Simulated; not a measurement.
**Mn³⁺: atomic calculation**

System: the Mn³⁺ ion in the configuration [Ne] 3s1 3p6 3d5 (high spin).
Method: scalar-relativistic Kohn-Sham, BLYP, spin-polarised, spherical densities, finite nucleus (the in-house radial solver).

Input file:
```
Z 25
configuration [Ne] 3s1 3p6 3d5
relativity scalar-relativistic
functional b88,lyp
spin polarised
nucleus finite rms 3.7057 fm
c 137.035999084
```

Energies in input and log are in hartree, lengths in bohr (the nuclear radius in fm).

The program's output:
```
1s      1   1.0000        -237.87647412
2s      1   1.0000         -28.79636274
2p      1   3.0000         -24.62281249
3s      1   1.0000          -4.60835857
3p      1   3.0000          -3.44759243
3d      1   5.0000          -1.63122558
1s      2   1.0000        -237.85599864
2s      2   1.0000         -28.68824973
2p      2   3.0000         -24.53530309
3s      2   0.0000          -4.33102464
3p      2   3.0000          -3.18188003
3d      2   0.0000          -1.39727144
Etot -1153.9307201155943
Ekin 1166.7807513674156
Encl -2724.896526745025
Eh 455.68826777555876
Exc -51.50321251354394
err 4.87922985546405e-09
it 22
```

Slater integrals of the outer shells (hartree):

```csv
integral,value
"F0(3d,3d)",0.9050
"F2(3d,3d)",0.4268
"F4(3d,3d)",0.2671
"F0(3d,3p)",0.9579
"F2(3d,3p)",0.4589
"G1(3d,3p)",0.5678
"G3(3d,3p)",0.3464
"F0(3d,3s)",0.9786
"G2(3d,3s)",0.4341
"F0(3d,2p)",1.2466
"F2(3d,2p)",0.2387
"G1(3d,2p)",0.1754
"G3(3d,2p)",0.0995
"F0(3p,3p)",1.0244
```

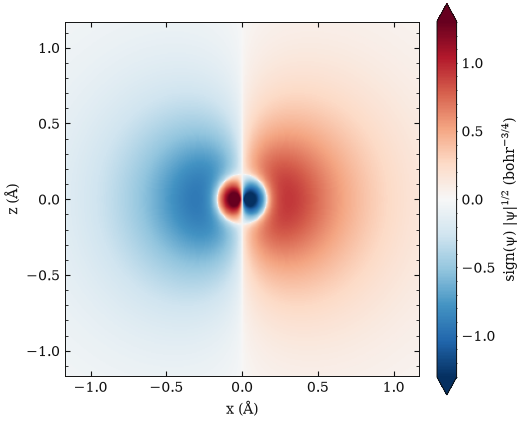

**Figure 1.** The 3p(x) orbital of up spin. In the xz plane through the nucleus, the colour gives the signed square root of ψ. (1 bohr = 0.529 Å.) The radial function comes from the spherical calculation and is multiplied by a real spherical harmonic; the overall sign is chosen so that the largest lobe of P(r) is positive; at the scalar-relativistic level it is the large component. It has the nodal plane yz and 1 radial node, at r = 0.312 bohr. The outermost maximum of P² lies at 0.745 bohr, ⟨r⟩ = 0.882 bohr, 90 % of the charge lies within 1.35 bohr, and the eigenvalue is −93.8 eV, with 3 electrons in the shell for this spin.

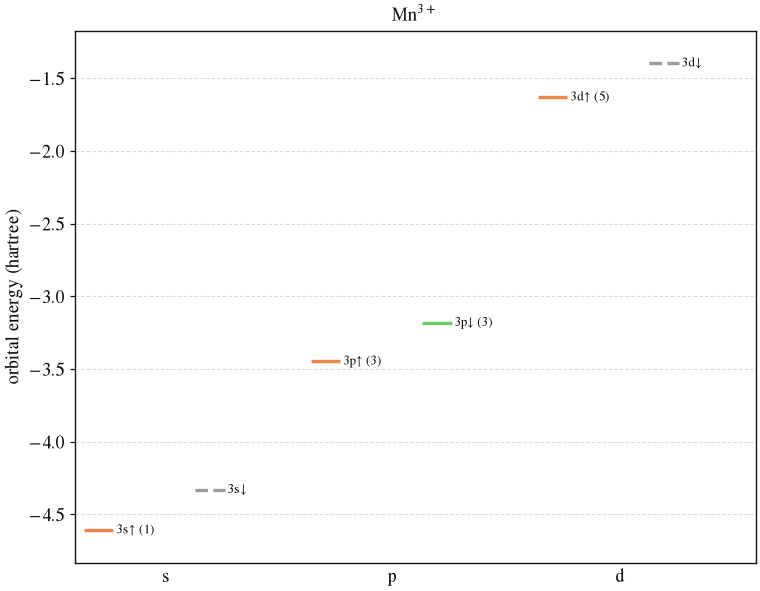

**Figure 2.** The outer levels are drawn (occupations in brackets, up spins at the left of each column and down spins at the right, empty levels dashed). The highest occupied level is 3d up at −1.63 hartree. From the top down the occupied levels run 3d up (−1.63 hartree), 3p down (−3.18 hartree), 3p up (−3.45 hartree), 3s up (−4.61 hartree). The lowest empty level drawn is 3s down at −4.33 hartree. The largest exchange splitting (down less up) among the shells drawn in both spins is that of 3s, 0.277 hartree. The order isn't aufbau: the empty 3s down level lies under the highest occupied one.

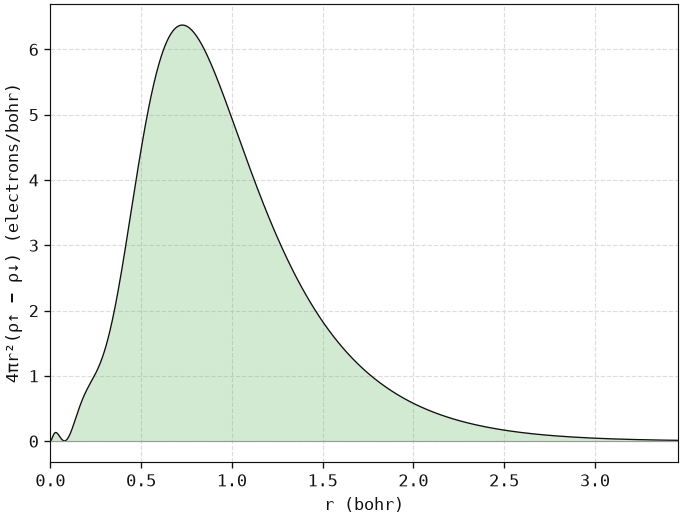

**Figure 3.** The radial spin density. The curve integrates to 6 unpaired electrons, held by 3s (+1) and 3d (+5). Its largest value, 6.37 electrons/bohr, lies near r = 0.73 bohr. Regions of the opposite sign are negligible.

Summary:

```
                       quantity                      value
                        outcome                  converged
                   total energy         −1153.9307 hartree
                 kinetic energy          1166.7808 hartree
        electron–nucleus energy         −2724.8965 hartree
                 Hartree energy         455.688268 hartree
    exchange–correlation energy         −51.503213 hartree
radius at density 0.001 e/bohr³                  2.77 bohr
                 SCF iterations                         22
                       hardware  1 CPU thread, shared host
```

Timing: the run behind this took 0.21 s (wall time) on one thread (processor not recorded).
